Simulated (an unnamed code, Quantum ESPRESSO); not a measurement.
## AgI: heat capacity C_V against temperature, fitted and tested on a withheld row

The database entry behind the starting cell differs from later determinations by our own check (about 0.3 % short), so it need not match the best structure at ambient conditions.

System: AgI, 1 Ag and 1 I in the cell, space group F-43m. Cell as run: a = 4.673, b = 4.673, c = 4.673 Å, angles 60.0, 60.0, 60.0°, 2 atoms.

Method: DFT PBE, scalar-relativistic, plane waves, PseudoDojo norm-conserving pseudopotentials (Quantum ESPRESSO 7.5). Settings shared by all rows: cutoff 82 Ry, 6×6×6 k-mesh, fixed occupations, 2×2×2 q-mesh, acoustic sum rule “crystal”, DOS mesh 12×12×12. These are harmonic frequencies at zero temperature: anharmonic shifts and linewidths and thermal expansion are left out. Spin-orbit coupling is left out, which can matter for the heavy elements here. The unnamed code's log warns that force constants on this k mesh are to be taken as unconverged, an error that the frequencies of both programs share.

Harmonic thermodynamic functions per atom, summed over the density of states scaled to three modes an atom; melting is ignored.

Computed values, one withheld:

| temperature (K) | heat capacity C_V (J/mol-atom/K) |
| --- | --- |
| 0 | 0.00 |
| 50 | 17.34 |
| 100 | 22.50 |
| 200 | 24.29 |
| 300 | 24.65 |
| 400 | 24.78 |
| 500 | 24.84 |
| 600 | 24.87 |
| 700 | 24.89 |
| 800 | 24.90 |
| 900 | 24.91 |
| 1000 | ? |

**Question.** Fit the rows given and predict the heat capacity C_V at temperature = 1000 K.

**Law.** At high temperature the harmonic heat capacity approaches 3R as C_V = 3R (1 − Θ²/20T² + b/T⁴), a parabola in 1/T², with Θ the second-moment Debye temperature. Only rows above 0.85 × 3R are used. In symbols, C_V = c0 + c1 w + c2 w², w = 10⁴/T², with heat capacity C_V in J/mol-atom/K.

**Fit.** Least squares on 9 rows gives c0 = 24.9441, c1 = -2.67 and c2 = 0.22585.

| temperature (K) | w | computed | fit | computed − fit |
| --- | --- | --- | --- | --- |
| 100 | 1 | 22.50 | 22.500 | 0.000 |
| 200 | 0.25 | 24.29 | 24.291 | -0.001 |
| 300 | 0.11111 | 24.65 | 24.650 | 0.000 |
| 400 | 0.0625 | 24.78 | 24.778 | 0.002 |
| 500 | 0.04 | 24.84 | 24.838 | 0.002 |
| 600 | 0.027778 | 24.87 | 24.870 | 0.000 |
| 700 | 0.020408 | 24.89 | 24.890 | 0.000 |
| 800 | 0.015625 | 24.90 | 24.902 | -0.002 |
| 900 | 0.012346 | 24.91 | 24.911 | -0.001 |

The intercept, 24.94, stands against 3R = 24.94 J/(mol K). From the linear term, Θ = √(−20 × 10⁴ c1 / c0) = 146 K.

**Prediction.** At temperature = 1000 K, w = 0.01, so the law predicts 24.917 J/mol-atom/K. The computed value is 24.92 J/mol-atom/K, within one unit of its last digit of the prediction. The row lies beyond the fitted rows, so this is an extrapolation. The miss is of the size of the rounding of the printed values.

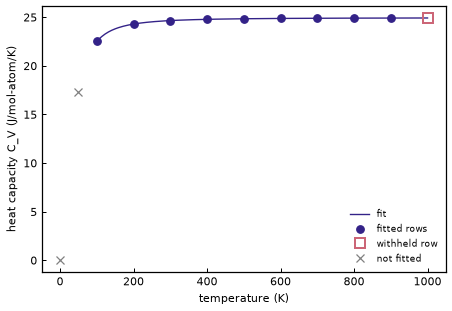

The rows, the fitted law and the withheld row.

Wall times in the study that this comes from, which may hold more runs than are used here (PBE, AgI, 2 atoms, k-mesh 6×6×6, cutoff 82 Ry), on shared hosts:

| program | run | q-mesh | hardware | wall time |
| --- | --- | --- | --- | --- |
| Quantum ESPRESSO's pw.x | SCF | – | 4 MPI ranks of Arm Neoverse V1 | 14 s |
| Quantum ESPRESSO's ph.x | phonons by linear response | 2×2×2 | 4 MPI ranks of Arm Neoverse V1 | 25 min |
| Quantum ESPRESSO's matdyn.x | phonon density of states | 2×2×2 | 1 thread of Arm Neoverse V1 | 0.98 s |

Each time is that of one step. Some steps read the files of earlier runs, which need not all be listed here.

[Hosts, paths, dates, database ids (printed as entryN), source tags and the programs' standing remarks are cut or masked in the printed files.]
